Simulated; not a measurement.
**Ta16Ru: geometry relaxation (part 1 of 4)**

- system: Ta16Ru (slab, 17 atoms in the cell)
- method: DFT PBE+D3(BJ), scalar-relativistic, plane waves, PAW, spin-polarised

The structure derives from an entry of the Crystallography Open Database. The input holds or restrains some coordinates. Forces given for the steps count only the free coordinates. It belongs to a series of runs on one base structure; here: Ru put at a hollow Ta-Ta-Ta site. Figures and captions count atoms from 1; the log counts them from 0 in places.

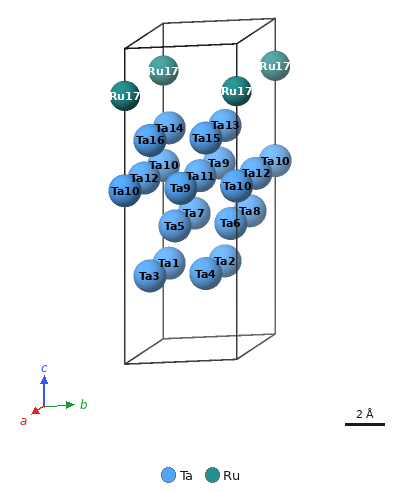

Figure 1. The input geometry (spheres-only view of the cell of the calculation, with the vacuum cut short, seen slightly off an axis; atoms are numbered from 1 in the order of the input). An atom can appear more than once, as a periodic image.

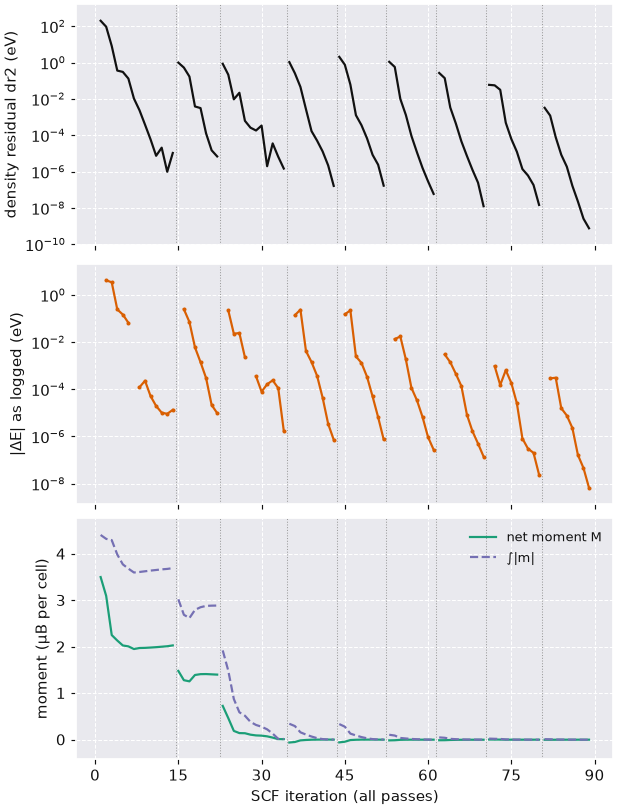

Figure 2. Convergence of the self-consistent field: density residual dr2, size of the energy change and magnetic moment against the SCF iteration. The dotted lines part the SCF passes of the relaxation: geometry steps, rejected trials and re-solves on a re-selected basis. The 9 passes take 8 to 14 iterations each, 89 in all. The net moment goes from 3.5 to 0.0 μB per cell, and ∫|m| falls to zero.

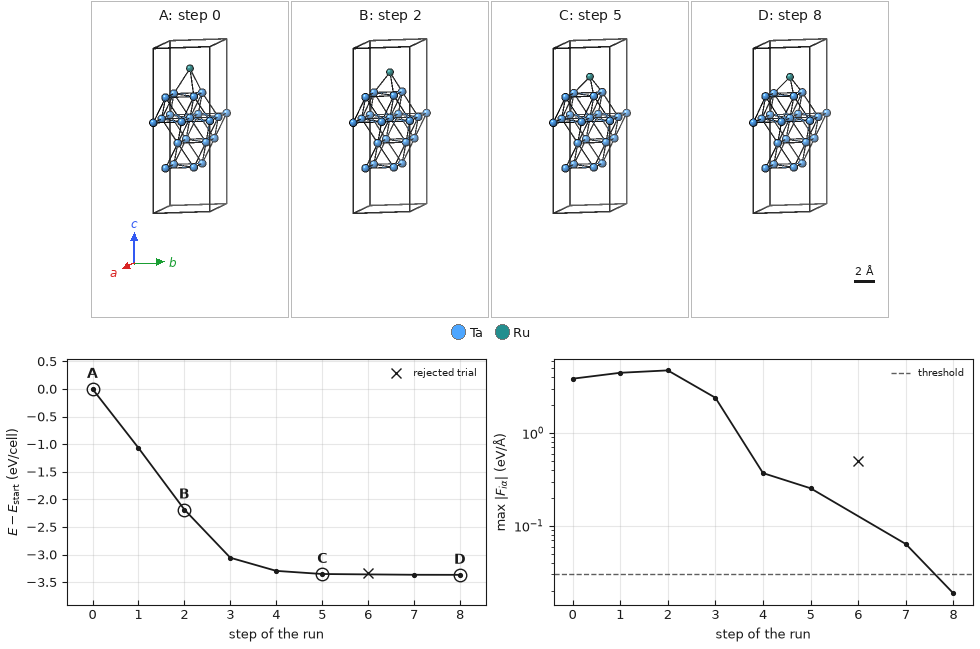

Figure 3. Frames of the restrained relaxation (ball-and-stick view of the cell of the calculation, with the vacuum cut short (origin shifted), seen slightly off an axis) above the curves, on which the letters mark them (the first geometry is step 0 here and step 1 in the log).

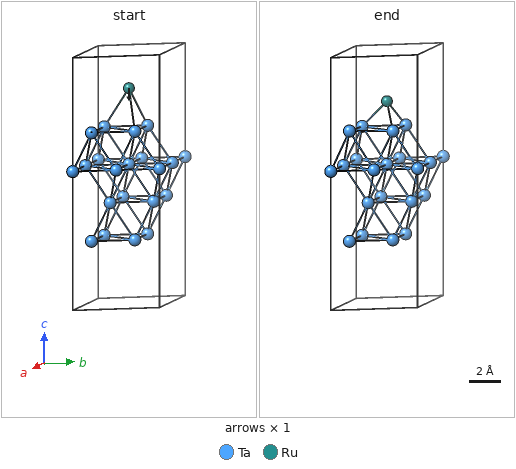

Figure 4. Before (left) and after (right) the restrained relaxation, at one scale (ball-and-stick view of the cell of the calculation, with the vacuum cut short (origin shifted), seen slightly off an axis). The black arrows give the displacements, at true length. The atom that moves furthest is Ru17 (0.87 Å). Largest moves by element: Ru 0.87 Å, Ta 0.12 Å. The cell stays as it was. Among the contacts that change: Ta14–Ru17 3.161 → 2.456 Å, Ta11–Ta13 2.967 → 3.054 Å, Ta10–Ta14 2.967 → 3.005 Å, Ta11–Ta12 2.957 → 2.939 Å. Among the angles that change: Ta14–Ru17–Ta15 55.8° → 74.4°. After 8 geometry steps the energy has fallen by 3.367 eV per cell of the calculation. Largest force component: 3.8 eV/Å at the start, 0.019 eV/Å at the end. The line search rejected the trial step at point 6 (counted from 0) and went back. (Atoms are counted from 1 in the order of the input.)

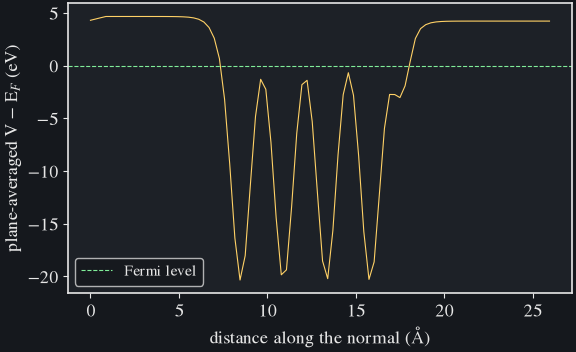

Figure 5. Plane average of the electrostatic potential energy of an electron across the cell, from the Fermi level. The vacuum level lies 4.22 eV above the Fermi level on the upper side and 4.65 eV on the lower.

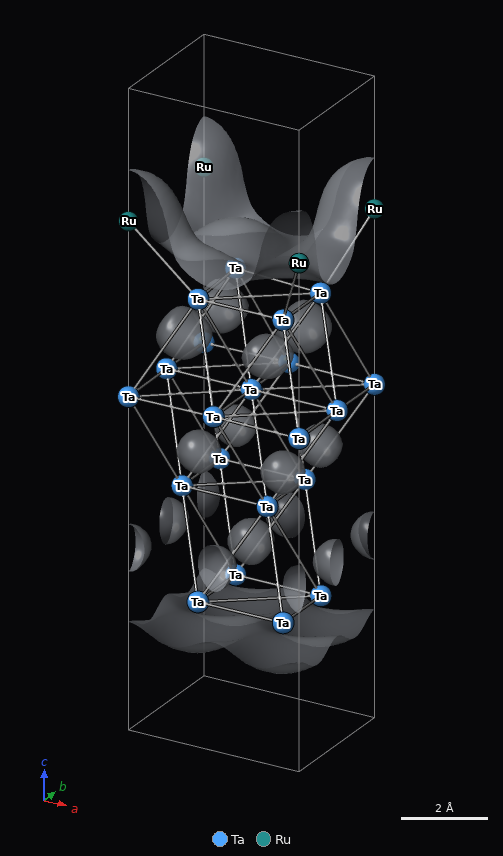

Figure 6. Isosurface of the valence pseudo-density at 0.2 e/Å³ (grey), seen slightly off an axis. Sticks mark near contacts. At this value the density is joined into sheets; it holds about 95 % of the electrons treated as valence (semicore included). On the grid the lowest density along these lines, outside the cores, is 0.64 e/Å³ (Ta–Ru, 2.46 Å), 0.28 e/Å³ (Ta–Ta, 2.94 Å), 0.26 e/Å³ (Ta–Ta, 2.98 Å) and 0.26 e/Å³ (Ta–Ta, 3.05 Å). The fields are those of the smooth PAW valence density.

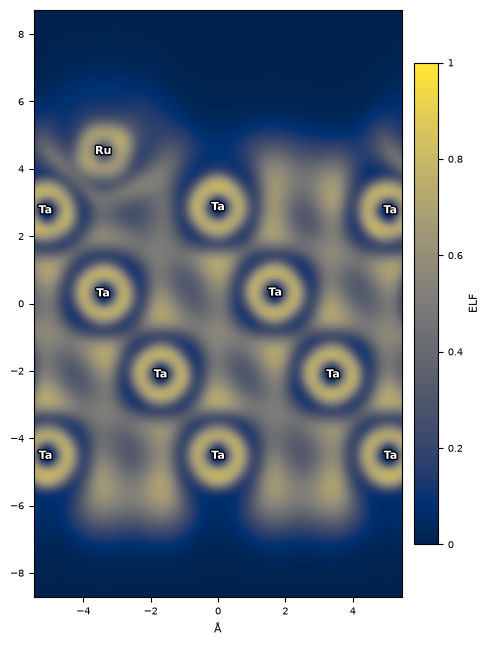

Figure 7. ELF on the (110) plane of the calculation cell, a cut from vacuum to vacuum. Ta–Ru (2.46 Å): the ELF is about 0.35 at the midpoint (no localised pair between them). Ta–Ta (2.96 Å): the ELF is about 0.35 at the midpoint (no shared electron pair). Ta–Ta (2.96 Å): the ELF is about 0.35 at the midpoint; no shared electron pair. Ta–Ta (3.05 Å): the ELF is about 0.35 at the midpoint (no shared electron pair). The strong features right at Ta and Ru lie inside the PAW spheres (semicore, d or f shells) and say nothing about bonding.

The input and output of the run follow.

Input
```yaml
crystal:
  lattice:
    - [5.9136804092, 0.0, 0.0]
    - [-2.9568402046, 5.1213974642, 0.0]
    - [0.0, 0.0, 26.2427497522]
  atoms:
    - { symbol: Ta, position: [0.3333333333, 0.1666666667, 0.3238989847] }
    - { symbol: Ta, position: [0.3333333333, 0.6666666667, 0.3238989847] }
    - { symbol: Ta, position: [0.8333333333, 0.1666666667, 0.3238989847] }
    - { symbol: Ta, position: [0.8333333333, 0.6666666667, 0.3238989847] }
    - { symbol: Ta, position: [0.6666666667, 0.3333333333, 0.4158958196] }
    - { symbol: Ta, position: [0.6666666667, 0.8333333333, 0.4158958196] }
    - { symbol: Ta, position: [0.1666666667, 0.3333333333, 0.4158958196] }
    - { symbol: Ta, position: [0.1666666667, 0.8333333333, 0.4158958196] }
    - { symbol: Ta, position: [0.0, 0.5, 0.5081828302] }
    - { symbol: Ta, position: [0.0, 0.0, 0.5081828302] }
    - { symbol: Ta, position: [0.5, 0.5, 0.5081828302] }
    - { symbol: Ta, position: [0.5, 0.0, 0.5081828302] }
    - { symbol: Ta, position: [0.3333333333, 0.6666666667, 0.600662308] }
    - { symbol: Ta, position: [0.3333333333, 0.1666666667, 0.600662308] }
    - { symbol: Ta, position: [0.8333333333, 0.6666666667, 0.600662308] }
    - { symbol: Ta, position: [0.8333333333, 0.1666666667, 0.600662308] }
    - { symbol: Ru, position: [0.0, 0.0, 0.7020236373], spin: 4.0 }
basis:
  ecutwfc: 420
kpoints:
  mp_grid: { grid: [6, 6, 1] }
hamiltonian:
  xc: pbe
  dispersion: d3bj
scf:
  occupations: { method: gaussian, width: 0.1 }
output:
  forces: true
  eigenvalues: true
  populations: true
  write_density: true
  write_potential: true
  elf: true
  volumetric_format: npy
magnetization:
  spin_polarized: true
relax:
  adjacent_minimum: "off"
  f_tol: 0.03
  max_steps: 70
  constraints: [{ sites: [0, 1, 2, 3, 4, 5, 6, 7] }]
efield:
  axis: 3
  dipole_correction: true
  ramp_width: 0.04
```

Launch command:
```bash
dft run input.yaml --threads 2 --pin off --max-ram 5120MiB --backend cpu --events-out ev --progress --plain --runs-dir out
```

The program's output
```
Engine: dft, aarch64-unknown-linux-gnu
Pseudopotentials: kind: paw
Pseudopotential: Ta, paw, valence charge 13, recommended cutoff 420 eV (normal), Ta.paw
Pseudopotential: Ru, paw, valence charge 16, recommended cutoff 420 eV (normal), Ru.paw
Functional definition: PBE
  parameter kappa = 0.804
  parameter beta = 0.06672455060314922
  exchange = pbe_x(kappa = kappa, mu = beta*pi^2/3)
  correlation = pbe_c(beta = beta)
Crystal: 17 atoms, lattice volume = 794.796 Å³
Basis set: ecut = 420 eV, 15435 PW (Γ), exchange–correlation on 80×80×360 points (8 copies of the dense FFT grid, shifted against one another)
Bands: 137, of which v1, the nominal top of the filled ones, is band 112 counted from 1 (111 counted from 0)
Symmetry: 6 space group operations
k-points: 7 of 36 (time reversal used)
Non-local potential: Ta, projectors of the file, l = 0: 3, l = 1: 2, l = 2: 2, l = 3: 1
Non-local potential: Ru, projectors of the file, l = 0: 3, l = 1: 2, l = 2: 2, l = 3: 1
PAW form: soft (Blöchl's): semilocal exchange-correlation on the pseudo side does not see the compensation charge
PAW one-centre angular grid: Ta, 590 points (default); XC on 64 Gauss nodes
PAW one-centre angular grid: Ru, 590 points (default); XC on 64 Gauss nodes
Initial density: superposition of atomic densities (neutral atoms: chi_scale 0, normalization atom)
Starting moments: Σ|m| = 4 μB on 1 of 17 sites
Initial wavefunctions: pseudopotential atomic-orbital guess
Functional: x = pbe(κ = 0.804, μ = 0.2195149727645171), c = pbe(β = 0.06672455060314922)
SCF iter   1: F=—  HF=-164793.914846 eV  |F-HF|=—  |Δ(HF+E_count)|=         —  Δρ=2.39e-2 (↑2.06e-2 ↓2.39e-2)  dr2=2.00e2  dr2_m=1.51e-1  M=3.502 μB ∫|m|=4.408 μB  β_m=1.00  ethr=3.10e-3  p=-0.000 e·Å  D=-1.43e-6 V/Å  ΔV_dip=0.00 eV  dr2_dipole=4.01e0  V_vac-E_F(+/−)=7.12/7.12 eV  ⟨swp⟩=9.9  Hψ=9430  notcnv=0
Mixer restart at iter 1: flushing history
efield: sawtooth ramp at fractional position 0.9930 (placed from the atoms, in the widest stretch of the axis that holds none; the zero of the levels goes with the place), width 0.0400; the density the first Hamiltonian is built on has a dipole p = -0.000 e·Å; the dipole correction subtracts the counter field D = -1.43e-6 V/Å, which shifts the + side's vacuum level by +0.00 eV against the − side's; the planar-averaged density in the ramp window peaks in size at 9.4e-6 e/Å³
preconditioner: auto → LDOS  [metal: Δε(μ)=0.004 eV  Ē_g=3.764 eV  σ=0.100 eV  W_gap=0.02  n_scr=138 (ndim 8)  ℏωp=12.4 eV  f_vac=0.516  D(μ)=27.02/eV (n_scr^D=218)]
spin=Collinear: LDOS preconditioning applied to the charge; magnetization (m = ρ↑ − ρ↓) channel mixes plain (no charge-response kernel on spin).
SCF iter   2: F=—  HF=-164789.744641 eV  |F-HF|=—  |Δ(HF+E_count)|=    4.17e0  Δρ=1.49e-2 (↑1.49e-2 ↓1.48e-2)  dr2=9.36e1  dr2_m=2.76e-2  M=3.096 μB ∫|m|=4.324 μB  β_m=0.54  ethr=3.10e-3  p=-0.012 e·Å  D=-2.77e-3 V/Å  ΔV_dip=0.07 eV  dr2_dipole=4.63e0  V_vac-E_F(+/−)=6.10/6.03 eV  ⟨swp⟩=2.9  Hψ=2871  notcnv=0  defer=174
density mixer auto → msr1: a metal under ldos (density of states about μ 2.59 of a free-electron gas's, 138 screened modes)
SCF iter   3: F=—  HF=-164786.333023 eV  |F-HF|=—  |Δ(HF+E_count)|=    3.41e0  Δρ=7.74e-3 (↑7.74e-3 ↓7.35e-3)  dr2=8.20e0  dr2_m=2.49e-1  M=2.253 μB ∫|m|=4.297 μB  β_m=0.62  ethr=3.10e-3  p=0.041 e·Å  D=9.43e-3 V/Å  ΔV_dip=-0.25 eV  dr2_dipole=5.66e0  V_vac-E_F(+/−)=3.90/4.15 eV  ⟨swp⟩=4.9  Hψ=4135  notcnv=0  defer=174
SCF iter   4: F=—  HF=-164786.574875 eV  |F-HF|=—  |Δ(HF+E_count)|=   2.42e-1  Δρ=5.84e-3 (↑2.96e-3 ↓5.84e-3)  dr2=3.63e-1  dr2_m=1.08e-1  M=2.135 μB ∫|m|=3.987 μB  β_m=0.72  ethr=3.10e-3  p=0.121 e·Å  D=2.75e-2 V/Å  ΔV_dip=-0.72 eV  dr2_dipole=1.22e-1  V_vac-E_F(+/−)=3.89/4.61 eV  ⟨swp⟩=3.0  Hψ=2432  notcnv=0  defer=155
SCF iter   5: F=—  HF=-164786.721769 eV  |F-HF|=—  |Δ(HF+E_count)|=   1.47e-1  Δρ=3.24e-3 (↑1.07e-3 ↓3.24e-3)  dr2=3.06e-1  dr2_m=2.64e-2  M=2.029 μB ∫|m|=3.775 μB  β_m=0.86  ethr=1.62e-4  p=0.164 e·Å  D=3.74e-2 V/Å  ΔV_dip=-0.98 eV  dr2_dipole=1.62e-1  V_vac-E_F(+/−)=3.71/4.70 eV  ⟨swp⟩=2.5  Hψ=3801  notcnv=0  defer=158
SCF iter   6: F=—  HF=-164786.787675 eV  |F-HF|=—  |Δ(HF+E_count)|=   6.59e-2  Δρ=2.12e-3 (↑8.49e-4 ↓2.12e-3)  dr2=1.32e-1  dr2_m=7.78e-3  M=2.009 μB ∫|m|=3.683 μB  β_m=0.80  ethr=1.36e-4  p=0.164 e·Å  D=3.73e-2 V/Å  ΔV_dip=-0.98 eV  dr2_dipole=5.01e-2  V_vac-E_F(+/−)=3.73/4.71 eV  ⟨swp⟩=2.1  Hψ=3353  notcnv=0  defer=160
SCF iter   7: F=—  HF=-164786.794874 eV  |F-HF|=—  |Δ(HF+E_count)|=         —  Δρ=9.02e-4 (↑4.12e-4 ↓9.02e-4)  dr2=1.05e-2  dr2_m=2.65e-3  M=1.952 μB ∫|m|=3.600 μB  β_m=0.80  ethr=5.89e-5  p=0.160 e·Å  D=3.65e-2 V/Å  ΔV_dip=-0.96 eV  dr2_dipole=1.46e-3  V_vac-E_F(+/−)=3.73/4.68 eV  ⟨swp⟩=2.3  Hψ=3419  notcnv=0  defer=163
SCF iter   8: F=—  HF=-164786.794996 eV  |F-HF|=—  |Δ(HF+E_count)|=   1.22e-4  Δρ=1.83e-4 (↑1.26e-4 ↓1.83e-4)  dr2=2.39e-3  dr2_m=8.91e-5  M=1.974 μB ∫|m|=3.611 μB  β_m=0.84  ethr=4.67e-6  p=0.156 e·Å  D=3.56e-2 V/Å  ΔV_dip=-0.93 eV  dr2_dipole=6.44e-4  V_vac-E_F(+/−)=3.74/4.68 eV  ⟨swp⟩=2.7  Hψ=3783  notcnv=0  defer=163
SCF iter   9: F=—  HF=-164786.795226 eV  |F-HF|=—  |Δ(HF+E_count)|=   2.30e-4  Δρ=7.73e-5 (↑7.73e-5 ↓6.37e-5)  dr2=3.83e-4  dr2_m=1.62e-5  M=1.977 μB ∫|m|=3.626 μB  β_m=0.87  ethr=1.07e-6  p=0.154 e·Å  D=3.51e-2 V/Å  ΔV_dip=-0.92 eV  dr2_dipole=4.54e-5  V_vac-E_F(+/−)=3.74/4.67 eV  ⟨swp⟩=2.1  Hψ=2241  notcnv=0  defer=163
SCF iter  10: F=—  HF=-164786.795277 eV  |F-HF|=—  |Δ(HF+E_count)|=   5.12e-5  Δρ=4.45e-5 (↑4.30e-5 ↓4.45e-5)  dr2=5.91e-5  dr2_m=1.02e-5  M=1.984 μB ∫|m|=3.641 μB  β_m=0.84  ethr=1.71e-7  p=0.153 e·Å  D=3.48e-2 V/Å  ΔV_dip=-0.91 eV  dr2_dipole=6.54e-7  V_vac-E_F(+/−)=3.74/4.66 eV  ⟨swp⟩=2.1  Hψ=2945  notcnv=0  defer=163
SCF iter  11: F=—  HF=-164786.795297 eV  |F-HF|=—  |Δ(HF+E_count)|=   1.96e-5  Δρ=2.23e-5 (↑2.22e-5 ↓2.23e-5)  dr2=7.44e-6  dr2_m=2.98e-6  M=1.992 μB ∫|m|=3.654 μB  β_m=0.84  ethr=2.64e-8  p=0.152 e·Å  D=3.46e-2 V/Å  ΔV_dip=-0.91 eV  dr2_dipole=5.24e-7  V_vac-E_F(+/−)=3.75/4.65 eV  ⟨swp⟩=2.8  Hψ=3435  notcnv=0  defer=163
SCF iter  12: F=—  HF=-164786.795307 eV  |F-HF|=—  |Δ(HF+E_count)|=   1.02e-5  Δρ=2.50e-5 (↑1.69e-5 ↓2.50e-5)  dr2=2.08e-5  dr2_m=2.46e-6  M=2.002 μB ∫|m|=3.667 μB  β_m=0.92  ethr=3.32e-9  p=0.152 e·Å  D=3.45e-2 V/Å  ΔV_dip=-0.91 eV  dr2_dipole=4.64e-6  V_vac-E_F(+/−)=3.75/4.65 eV  ⟨swp⟩=42.1  Hψ=22204  notcnv=0
SCF iter  13: F=—  HF=-164786.795316 eV  |F-HF|=—  |Δ(HF+E_count)|=   9.14e-6  Δρ=1.62e-5 (↑1.41e-5 ↓1.62e-5)  dr2=9.82e-7  dr2_m=1.63e-6  M=2.012 μB ∫|m|=3.677 μB  β_m=0.96  ethr=3.32e-9  p=0.152 e·Å  D=3.45e-2 V/Å  ΔV_dip=-0.91 eV  dr2_dipole=3.78e-8  V_vac-E_F(+/−)=3.75/4.65 eV  ⟨swp⟩=15.6  Hψ=16262  notcnv=0
SCF iter  14: F=-164786.795316 eV  HF=-164786.795330 eV  |F-HF|=1.37e-5  |Δ(HF+E_count)|=   1.34e-5  Δρ=1.77e-5 (↑1.17e-5 ↓1.77e-5)  dr2=1.06e-5  dr2_m=1.31e-6  M=2.030 μB ∫|m|=3.694 μB  ethr=4.38e-10  p=0.152 e·Å  D=3.45e-2 V/Å  ΔV_dip=-0.91 eV  dr2_dipole=5.71e-6  V_vac-E_F(+/−)=3.75/4.65 eV  ⟨swp⟩=18.5  Hψ=17371  notcnv=0
SCF 1 converged in 14 iterations: F = -164786.795316 eV  dr2 = 1.06e-5
  greatest PAW one-centre occupation: 1.002 electrons in one spin orbital (limit 2), on the Ru atom at site 16 (counted from 0), in its partial waves of l = 0
relax step   1: F+E_penalty+E_count = -164786.79531583 eV  Δ(F+E_penalty+E_count) = +0.000e0 eV  max|allowed force component| = 3.848e0 eV/Å  Δτ_max = 0.0000 Å  (14 SCF iters, dr2 threshold 2.25e-5 eV, accepted)
Initial density: handed on by an earlier stage of this run
Starting moments: Σ|m| = 4 μB on 1 of 17 sites; this step starts from the density that it was given
Initial wavefunctions: those handed on with the density
iter 1 solved again at ethr=3.87e-4 eV; its pass at ethr=3.10e-3 eV (dr2=8.68e-1 eV) is discarded
```

The PBE+D3(BJ) relaxation behind this (17 atoms in its input) needed 28 min (wall time) on 2 threads of Arm Neoverse V2, with a peak memory of 2.2 GiB. The host was shared with other jobs. The program was a development build.
